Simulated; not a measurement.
Single-point calculation of Lu$_{2}$InNi$_{2}$

The run: single-point calculation of Lu$_{2}$InNi$_{2}$ (Cmmm, 5 atoms in the cell). Method and program: DFT PBE, scalar-relativistic, plane waves, PAW, spin-polarised.

The structure derives from a Materials Project entry. Figures and captions count atoms from 1; the log counts them from 0 in places.

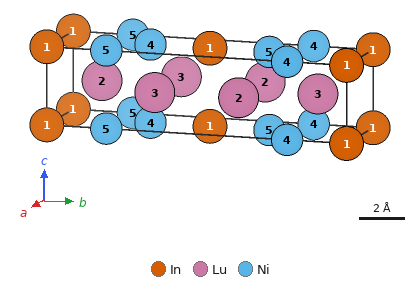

Fig. 1: The structure (spheres-only view of the cell 2 times as large as that of the calculation, set on its symmetry axes, seen slightly off an axis; atoms are numbered from 1 in the order of the input). An atom can appear more than once, as a periodic image.

### Key numbers

```tsv
quantity	value
outcome	converged
space group (tolerance 0.01 Å)	Cmmm (65)
electrons treated	99
free energy	−46744.7689 eV
Fermi energy	15.442 eV
gap on the k-point mesh	none (metallic)
net moment of the cell	0.00 μB
integrated absolute moment	0.00 μB
pressure	2.37 GPa
largest force (length of the vector)	0.090 eV/Å
hardware	8 threads of AMD EPYC 7571, 32 GiB of memory available, shared host
wall time	30 s (CPU time 3.6 min)
peak memory	0.96 GiB
```

The electronic state found may not be the lowest one. The program warns: some starting moments were not kept.

### Input file
```yaml
crystal:
  lattice:
    - [1.92082991, -7.01775792, 0.0]
    - [1.92082991, 7.01775792, 0.0]
    - [0.0, 0.0, 3.54493765]
  atoms:
    - { symbol: In, position: [0.0, 0.0, 0.0] }
    - { symbol: Lu, position: [0.36010747, 0.63989253, 0.5] }
    - { symbol: Lu, position: [0.63989253, 0.36010747, 0.5] }
    - { symbol: Ni, position: [0.198437605, 0.801562395, 0.0], spin: 0.8 }
    - { symbol: Ni, position: [0.801562395, 0.198437605, 0.0], spin: 0.8 }
basis:
  ecutwfc: 420
kpoints:
  mp_grid: { grid: [6, 6, 6] }
hamiltonian:
  xc: pbe
scf:
  occupations: { method: gaussian, width: 0.1 }
  lower_state_search: "off"
output:
  forces: true
  stress: true
  eigenvalues: true
  populations: true
magnetization:
  spin_polarized: true
```

Command:
```bash
dft run input.yaml --threads 8 --pin off --max-ram 14336MiB --backend cpu --events-out ev --progress --plain --runs-dir out
```

### The program's output
```
Lu: projections on atomic orbitals take those of the free atom [Kr 4d10] 4f14 5s2 5p6 5d1 6s2, of charge +0.00 (hamiltonian.pseudopotentials.projection_atoms); the dataset's partial waves leave at most 5.1e-5 of an orbital's norm unspanned inside its sphere
Engine: dft, x86_64-unknown-linux-gnu
Pseudopotentials: kind: paw
Pseudopotential: In, paw, valence charge 13, recommended cutoff 420 eV (normal), In.paw
Pseudopotential: Lu, paw, valence charge 25, recommended cutoff 420 eV (normal), Lu.paw
Pseudopotential: Ni, paw, valence charge 18, recommended cutoff 420 eV (normal), Ni.paw
Functional definition: PBE
  parameter kappa = 0.804
  parameter beta = 0.06672455060314922
  exchange = pbe_x(kappa = kappa, mu = beta*pi^2/3)
  correlation = pbe_c(beta = beta)
Crystal: 5 atoms, lattice volume = 95.571 Å³
Basis set: ecut = 420 eV, 1855 PW (Γ), exchange–correlation on 100×100×48 points (8 copies of the dense FFT grid, shifted against one another)
Bands: 61, of which v1, the nominal top of the filled ones, is band 50 counted from 1 (49 counted from 0)
Symmetry: 8 space group operations
Space group: Cmmm (ITA 65), of the structure as read, at distance tolerance 4.6e-5 Å
Magnetic group: BNS 65.481 (UNI 579), of the structure as read, at distance tolerance 4.6e-5 Å
k-points: 52 of 216
Non-local potential: In, projectors of the file, l = 0: 2, l = 1: 2, l = 2: 2, l = 3: 2
Non-local potential: Lu, projectors of the file, l = 0: 3, l = 1: 2, l = 2: 2, l = 3: 3
Non-local potential: Ni, projectors of the file, l = 0: 3, l = 1: 2, l = 2: 3, l = 3: 1
PAW form: soft (Blöchl's): semilocal exchange-correlation on the pseudo side does not see the compensation charge
PAW one-centre angular grid: In, 590 points (default); XC on 64 Gauss nodes
PAW one-centre angular grid: Lu, 590 points (default); XC on 64 Gauss nodes
PAW one-centre angular grid: Ni, 590 points (default); XC on 64 Gauss nodes
Initial density: superposition of atomic densities (chi_scale 0.1, normalization cell)
Starting moments: Σ|m| = 1.6 μB on 2 of 5 sites
Initial wavefunctions: pseudopotential atomic-orbital guess
Functional: x = pbe(κ = 0.804, μ = 0.2195149727645171), c = pbe(β = 0.06672455060314922)
SCF iter   1: F=—  HF=-46749.020428 eV  |F-HF|=—  |Δ(HF+E_count)|=         —  Δρ=1.23e-1 (↑3.78e-2 ↓1.23e-1)  dr2=3.71e1  dr2_m=1.76e0  M=0.189 μB ∫|m|=0.236 μB  β_m=0.30  ethr=3.10e-3  ⟨swp⟩=6.0  Hψ=28026  notcnv=0  defer=16
preconditioner: auto → Kerker (q_TF=auto, 2.744 Å⁻¹)  [metal: Δε(μ)=0.028 eV  Ē_g=11.792 eV  σ=0.100 eV  W_gap=0.16  n_scr=32 (ndim 8)  ℏωp=33.8 eV  f_vac=0.000  D(μ)=2.35/eV (n_scr^D=14)]
spin=Collinear: Kerker preconditioning applied to the charge; magnetization (m = ρ↑ − ρ↓) channel mixes plain (no charge-response kernel on spin).
SCF iter   2: F=—  HF=-46746.285843 eV  |F-HF|=—  |Δ(HF+E_count)|=    2.73e0  Δρ=5.14e-2 (↑5.14e-2 ↓2.22e-2)  dr2=5.09e0  dr2_m=6.17e-1  M=0.259 μB ∫|m|=0.421 μB  β_m=0.30  ethr=3.10e-3  ⟨swp⟩=4.0  Hψ=14435  notcnv=0  defer=527
SCF iter   3: F=—  HF=-46745.689349 eV  |F-HF|=—  |Δ(HF+E_count)|=   5.96e-1  Δρ=4.32e-2 (↑1.43e-2 ↓4.32e-2)  dr2=6.82e0  dr2_m=4.74e-1  M=0.159 μB ∫|m|=0.280 μB  β_m=0.30  ethr=3.10e-3  ⟨swp⟩=3.0  Hψ=13476  notcnv=0  defer=529
SCF iter   4: F=—  HF=-46745.192621 eV  |F-HF|=—  |Δ(HF+E_count)|=   4.97e-1  Δρ=6.24e-2 (↑6.24e-2 ↓4.80e-2)  dr2=9.81e0  dr2_m=5.71e-2  M=0.375 μB ∫|m|=0.537 μB  β_m=0.30  ethr=3.10e-3  ⟨swp⟩=4.4  Hψ=10868  notcnv=0  defer=529
SCF iter   5: F=—  HF=-46744.777510 eV  |F-HF|=—  |Δ(HF+E_count)|=   4.15e-1  Δρ=1.83e-2 (↑9.82e-3 ↓1.83e-2)  dr2=1.86e-1  dr2_m=1.64e-1  M=0.161 μB ∫|m|=0.300 μB  β_m=0.30  ethr=3.10e-3  ⟨swp⟩=3.1  Hψ=10285  notcnv=0  defer=493
SCF iter   6: F=—  HF=-46744.798808 eV  |F-HF|=—  |Δ(HF+E_count)|=   2.13e-2  Δρ=2.22e-2 (↑2.22e-2 ↓4.51e-3)  dr2=6.14e-1  dr2_m=8.03e-2  M=0.158 μB ∫|m|=0.305 μB  β_m=0.30  ethr=1.88e-4  ⟨swp⟩=3.0  Hψ=13296  notcnv=0  defer=490
SCF iter   7: F=—  HF=-46744.747040 eV  |F-HF|=—  |Δ(HF+E_count)|=   5.18e-2  Δρ=1.72e-2 (↑2.55e-3 ↓1.72e-2)  dr2=2.06e-1  dr2_m=7.59e-2  M=0.107 μB ∫|m|=0.226 μB  β_m=0.30  ethr=1.88e-4  ⟨swp⟩=2.8  Hψ=10499  notcnv=0  defer=493
SCF iter   8: F=—  HF=-46744.757482 eV  |F-HF|=—  |Δ(HF+E_count)|=   1.04e-2  Δρ=7.62e-3 (↑6.98e-3 ↓7.62e-3)  dr2=1.81e-3  dr2_m=4.65e-2  M=0.092 μB ∫|m|=0.203 μB  β_m=0.30  ethr=1.88e-4  ⟨swp⟩=2.1  Hψ=8254  notcnv=0  defer=493
SCF iter   9: F=—  HF=-46744.762934 eV  |F-HF|=—  |Δ(HF+E_count)|=   5.45e-3  Δρ=7.81e-3 (↑4.44e-3 ↓7.81e-3)  dr2=9.98e-3  dr2_m=3.27e-2  M=0.073 μB ∫|m|=0.172 μB  β_m=0.30  ethr=1.83e-6  ⟨swp⟩=3.0  Hψ=15568  notcnv=0  defer=493
SCF iter  10: F=—  HF=-46744.764851 eV  |F-HF|=—  |Δ(HF+E_count)|=   1.92e-3  Δρ=6.37e-3 (↑3.67e-3 ↓6.37e-3)  dr2=6.68e-3  dr2_m=2.20e-2  M=0.060 μB ∫|m|=0.149 μB  β_m=0.30  ethr=1.83e-6  ⟨swp⟩=2.0  Hψ=7917  notcnv=0  defer=493
Mixer restart at iter 10: flushing history
spin-set hold released at iteration 10 (site moments contracting): the magnetisation degrees of freedom join the quasi-Newton model from the next iteration; the mixer history was flushed
SCF iter  11: F=—  HF=-46744.766034 eV  |F-HF|=—  |Δ(HF+E_count)|=   1.18e-3  Δρ=4.49e-3 (↑4.49e-3 ↓3.85e-3)  dr2=3.42e-4  dr2_m=1.52e-2  M=0.050 μB ∫|m|=0.127 μB  β_m=0.65  ethr=1.83e-6  ⟨swp⟩=2.0  Hψ=9077  notcnv=0  defer=493
SCF iter  12: F=—  HF=-46744.772945 eV  |F-HF|=—  |Δ(HF+E_count)|=   6.91e-3  Δρ=7.07e-3 (↑2.27e-3 ↓7.07e-3)  dr2=6.50e-2  dr2_m=5.17e-3  M=0.025 μB ∫|m|=0.077 μB  β_m=0.35  ethr=3.45e-7  ⟨swp⟩=3.2  Hψ=16674  notcnv=0  defer=493  recentre
SCF iter  13: F=—  HF=-46744.768367 eV  |F-HF|=—  |Δ(HF+E_count)|=   4.58e-3  Δρ=2.74e-3 (↑2.74e-3 ↓1.12e-3)  dr2=1.80e-3  dr2_m=3.25e-3  M=0.022 μB ∫|m|=0.065 μB  β_m=0.58  ethr=3.45e-7  ⟨swp⟩=3.1  Hψ=16396  notcnv=0  defer=489
SCF iter  14: F=—  HF=-46744.768895 eV  |F-HF|=—  |Δ(HF+E_count)|=   5.28e-4  Δρ=1.75e-4 (↑1.75e-4 ↓4.54e-5)  dr2=2.43e-5  dr2_m=8.40e-6  M=-0.000 μB ∫|m|=0.007 μB  β_m=0.54  ethr=3.45e-7  ⟨swp⟩=2.4  Hψ=12073  notcnv=0  defer=489
SCF iter  15: F=—  HF=-46744.768893 eV  |F-HF|=—  |Δ(HF+E_count)|=   2.51e-6  Δρ=7.26e-5 (↑7.26e-5 ↓7.23e-5)  dr2=8.82e-6  dr2_m=1.27e-6  M=-0.001 μB ∫|m|=0.004 μB  β_m=0.46  ethr=2.45e-8  ⟨swp⟩=3.0  Hψ=12928  notcnv=0  defer=489
SCF iter  16: F=—  HF=-46744.768888 eV  |F-HF|=—  |Δ(HF+E_count)|=   4.16e-6  Δρ=5.71e-5 (↑3.88e-5 ↓5.71e-5)  dr2=4.66e-6  dr2_m=3.43e-7  M=-0.001 μB ∫|m|=0.002 μB  β_m=0.73  ethr=8.91e-9  ⟨swp⟩=3.0  Hψ=12300  notcnv=0  defer=489
SCF iter  17: F=—  HF=-46744.768891 eV  |F-HF|=—  |Δ(HF+E_count)|=   2.17e-6  Δρ=2.45e-5 (↑1.15e-5 ↓2.45e-5)  dr2=9.78e-7  dr2_m=8.56e-8  M=-0.000 μB ∫|m|=0.001 μB  β_m=0.76  ethr=4.71e-9  ⟨swp⟩=2.1  Hψ=10136  notcnv=0  defer=489
iter 18 did not close the SCF: its close was put off for a magnetic moment that had not settled (scf_convergence_deferred on its scf_iter line)
SCF iter  18: F=-46744.768891 eV  HF=-46744.768891 eV  |F-HF|=4.66e-9  |Δ(HF+E_count)|=   1.04e-7  Δρ=3.12e-6 (↑3.12e-6 ↓2.44e-6)  dr2=1.88e-8  dr2_m=5.47e-9  M=-0.000 μB ∫|m|=0.000 μB  β_m=0.88  ethr=1.01e-10  ⟨swp⟩=14.1  Hψ=44927  notcnv=0
iter 19 did not close the SCF: its close was put off for a magnetic moment that had not settled (scf_convergence_deferred on its scf_iter line)
SCF iter  19: F=-46744.768891 eV  HF=-46744.768891 eV  |F-HF|=9.42e-9  |Δ(HF+E_count)|=   1.64e-8  Δρ=1.64e-6 (↑1.42e-6 ↓1.64e-6)  dr2=9.91e-9  dr2_m=1.46e-10  M=-0.000 μB ∫|m|=0.000 μB  β_m=0.94  ethr=1.90e-11  ⟨swp⟩=3.2  Hψ=25933  notcnv=0
SCF iter  20: F=-46744.768891 eV  HF=-46744.768891 eV  |F-HF|=6.80e-9  |Δ(HF+E_count)|=  1.75e-10  Δρ=1.57e-6 (↑1.41e-6 ↓1.57e-6)  dr2=7.83e-9  dr2_m=1.87e-11  M=-0.000 μB ∫|m|=0.000 μB  ethr=1.00e-11  ⟨swp⟩=2.6  Hψ=21583  notcnv=0
WARN: the starting moments were not kept: the SCF closed with an absolute magnetisation of 1.7e-5 μB, where they sum to 1.6 μB in size (2 sites). That is at most 0.1 of that sum. Measured as dr2_m measures the in/out step, that magnetisation stands 4.0e-11 eV from none, at or under the dr2_threshold of 1.0e-7 eV: it is no larger than a step whose dr2_m would equal this threshold. The system may hold no moment; this SCF shows only that its start led to no more than that. To try another start: raise the starting moments (crystal.atoms[].spin, magnetization.per_species, magnetization.initial_magnetization, or on a non-collinear deck that types none of these the spinor_matrix: blocks that start its atoms; where the total moment is fixed, keep their sum and leave initial_magnetization as it is; typed ones take the place of any that the run laid by itself, positive ones on a crystal's lanthanoids without a Hubbard term where scf.initial_density.shell_occupations: [] is typed) or, if the notice of its spin-set hold's release reads "site moments contracting" or "site moments show no strong build", lengthen the hold (scf.mixing.spin_hold: { on: { confirm: 4 } }). Each may lead to a state that holds a moment. A second SCF, from the converged charge density, with the starting moments and any scf.initial_density.shell_occupations laid on it anew, would have followed, and was not run: the deck does not ask for one (magnetization.retry_lost_moments is false, the default). To let it run, set magnetization.retry_lost_moments: true and run the deck again, where that key's refused combinations let it; where memory then withholds it, that run's warning says so.
SCF 1 converged in 20 iterations: F = -46744.768891 eV  dr2 = 7.83e-9
  greatest PAW one-centre occupation: 1.001 electrons in one spin orbital (limit 2), on the Ni atom at site 4 (counted from 0), in its partial waves of l = 1
```

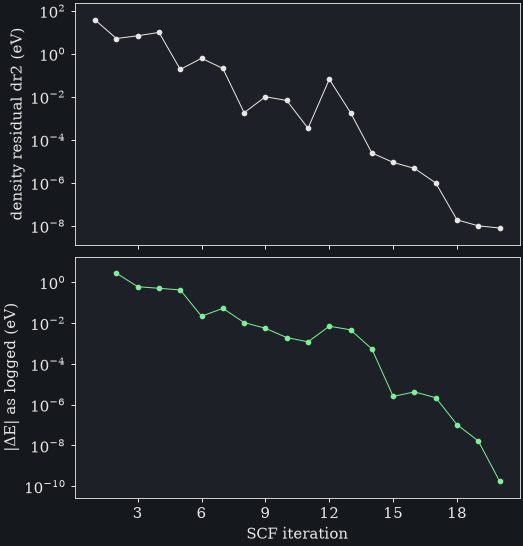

Fig. 2: Convergence of the self-consistent field: density residual dr2 and size of the energy change against the SCF iteration. The residual falls unevenly and jumps up by a factor of two or more 3 times on the way down.

```
SCF converged after 20 iterations
Magnetization: -0.0000 μB (49.5000 up, 49.5000 down)
Absolute magnetization: 0.0000 μB (∫|ρ↑−ρ↓|, with the PAW one-centre terms)
Spin contamination: 0.0000 ħ² per cell (⟨S²⟩ above its minimum at these occupations)
Per-site moments (μB) at R_I (Å): [(5.615070510846587e-8, 1.1488843361445298), (-1.394777758033243e-6, 1.130162765009714), (-1.3947777582200712e-6, 1.130162765009714), (2.0341330838702446e-6, 0.9921102803685244), (2.034133083945829e-6, 0.9921102803685244)]
Free energy (F): -46744.768891 eV
Harris-Foulkes:  -46744.768891 eV  (|F-HF|=6.80e-9)
Internal energy: -46744.753275 eV  (E = F + TS)
E sigma→0 (E₀):  -46744.761083 eV
Entropy (-TS):   -0.015616 eV (-3.123 meV/atom)
Fermi energy:    15.441554 eV
--- Per-component energies (eV) ---
  E_band       = -528.640077
  E_kinetic    = 1654.545243
  E_local      = -23639.096698  (includes V_loc(G=0)·N_el)
  E_nonlocal   = 2792.053620
  E_hartree    = 10080.117604
  E_xc         = -824.433611
  E_vxc        = -838.773916  (∫ρ·V_xc dr)
  E_paw        = -22166.716394  (= ΣΔE_a)
  E_vpaw       = -657.595007  (= ΣTr[D̂ρ^β])
  E_aug_tail   = 0.001163  (compensation charges beyond the density's cutoff)
  E_ewald      = -14641.224203
  E_smearing   = -0.015616  (= −TS)
  E_closure    = -0.000000  (closes the sum)
  Σ components = -46744.768891   (vs F -46744.768891, Δ=0.00e0)
--- Forces (eV/Å), atoms counted from 1 ---
  atom   1  In     0.00000000     0.00000000     0.00000000
  atom   2  Lu     0.00000000    -0.09016542     0.00000000
  atom   3  Lu    -0.00000000     0.09016542    -0.00000000
  atom   4  Ni     0.00000000     0.05392016     0.00000000
  atom   5  Ni    -0.00000000    -0.05392016    -0.00000000
  max |Σ_I F_I| component: 2.78e-17 eV/Å
--- Stress (GPa, compression-positive) ---
        2.889280      -0.000000      -0.000000
       -0.000000       1.885835       0.000000
       -0.000000       0.000000       2.342027
  P = ⅓ Tr σ = 2.3724 GPa (23.724 kbar)
--- Band table (eV; the first three rows and the last of 104) ---
  k-point 0 ↑: bands = ["-87.5654", "-87.5477", "-48.0210", "-47.9891", "-47.9728", "-47.9656", "-47.9202", "-47.9153", "-40.4518", "-40.4457", "-11.2881", "-11.1524", "-11.1265", "-11.1209", "-11.0531", "-11.0380", "1.1371", "1.2459", "1.2730", "1.2866", "1.3136", "7.2072", "10.5403", "10.6924", "10.7364", "10.7422", "10.7451", "10.7469", "10.7501", "10.7544", "10.7634", "10.7716", "10.7737", "10.7831", "10.7846", "10.7865", "10.8077", "10.9521", "12.3512", "12.3705", "12.9344", "13.0581", "13.4694", "13.4911", "14.0106", "14.0475", "14.3815", "14.6768", "16.1784", "16.9807", "17.1394", "17.3842", "17.3911", "17.9232", "19.1037", "19.8185", "20.2556", "20.6952", "20.7233", "21.2687", "22.3153"]
  k-point 1 ↑: bands = ["-87.5654", "-87.5477", "-48.0209", "-47.9896", "-47.9731", "-47.9656", "-47.9202", "-47.9152", "-40.4498", "-40.4440", "-11.2802", "-11.1481", "-11.1213", "-11.1165", "-11.1128", "-11.0935", "1.1789", "1.2550", "1.2568", "1.2864", "1.2912", "7.6187", "10.6203", "10.7258", "10.7455", "10.7476", "10.7491", "10.7523", "10.7539", "10.7595", "10.7654", "10.7724", "10.7791", "10.7806", "10.7873", "10.7886", "11.0060", "11.1911", "12.4508", "12.4660", "12.8397", "13.1561", "13.2876", "13.5658", "13.9243", "14.0594", "14.3609", "14.6868", "16.0008", "16.6659", "17.1789", "17.2675", "17.4272", "17.5201", "19.0316", "19.1791", "19.5694", "19.8288", "20.0265", "22.9024", "23.1000"]
  k-point 2 ↑: bands = ["-87.5654", "-87.5477", "-48.0209", "-47.9905", "-47.9738", "-47.9655", "-47.9201", "-47.9151", "-40.4458", "-40.4405", "-11.2646", "-11.2298", "-11.2026", "-11.1394", "-11.1109", "-11.1077", "1.2195", "1.2288", "1.2473", "1.2858", "1.3122", "8.7638", "10.7301", "10.7359", "10.7434", "10.7503", "10.7546", "10.7569", "10.7627", "10.7663", "10.7718", "10.7771", "10.7839", "10.7905", "10.7940", "10.7966", "11.1698", "12.2419", "12.3482", "12.5552", "12.8313", "12.9688", "13.1576", "13.7781", "13.7896", "14.2026", "14.2756", "14.3506", "14.7672", "15.8415", "16.5273", "16.6337", "17.8793", "17.9049", "19.1874", "19.2039", "19.2887", "19.8656", "20.1624", "21.5858", "23.0719"]
  k-point 51 ↓: bands = ["-87.5654", "-87.5477", "-48.0208", "-47.9910", "-47.9742", "-47.9655", "-47.9201", "-47.9151", "-40.4430", "-40.4395", "-11.2816", "-11.2623", "-11.2202", "-11.1425", "-11.1390", "-11.0994", "1.2018", "1.2252", "1.2391", "1.2855", "1.3554", "10.0269", "10.7273", "10.7367", "10.7474", "10.7494", "10.7597", "10.7598", "10.7743", "10.7842", "10.7847", "10.7887", "10.7942", "10.7951", "10.8024", "10.8081", "11.1150", "11.6971", "12.3925", "12.7368", "12.9307", "13.0018", "13.0868", "13.6272", "13.8845", "14.1889", "14.1939", "14.2199", "14.4206", "15.7303", "15.7853", "15.8553", "17.8896", "18.6514", "18.7691", "19.1229", "20.5040", "21.2320", "21.7143", "21.7716", "21.9032"]
--- Löwdin populations: 5 sites ---
  site symbol       q [e]    m [muB]
     0     In     13.4664    -0.0000
     1     Lu     24.8993    -0.0000
     2     Lu     24.8993    -0.0000
     3     Ni     17.6845     0.0000
     4     Ni     17.6845     0.0000
  spilling = 0.003698 (of n_electrons = 99.000000)
```

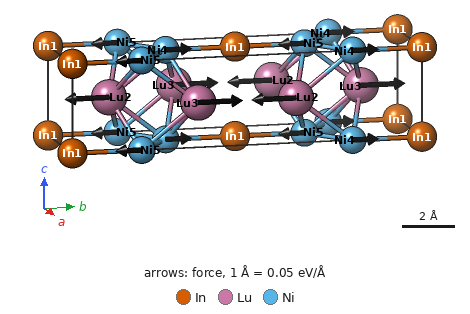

Fig. 3: Forces on the atoms as black arrows (ball-and-stick view of the cell 2 times as large as that of the calculation, set on its symmetry axes, seen slightly off an axis; atoms are numbered from 1 in the order of the input). The largest act on Lu2, Lu3 (0.09 eV/Å); Ni4, Ni5 (0.05 eV/Å). The geometry is not a stationary point of this energy.

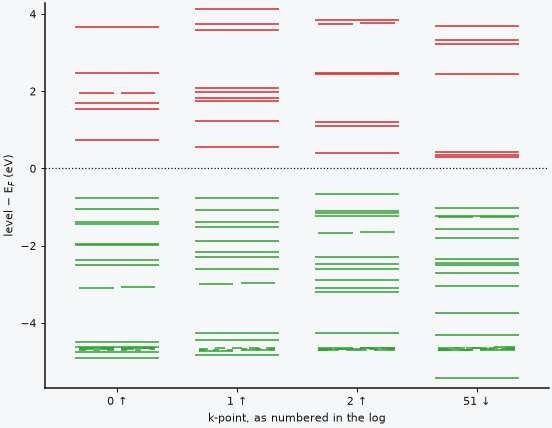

Fig. 4: Kohn–Sham levels near the Fermi level (dotted) at the few k-points that the log prints; levels within 0.02 eV of each other stand side by side. The system is metallic on the full mesh.
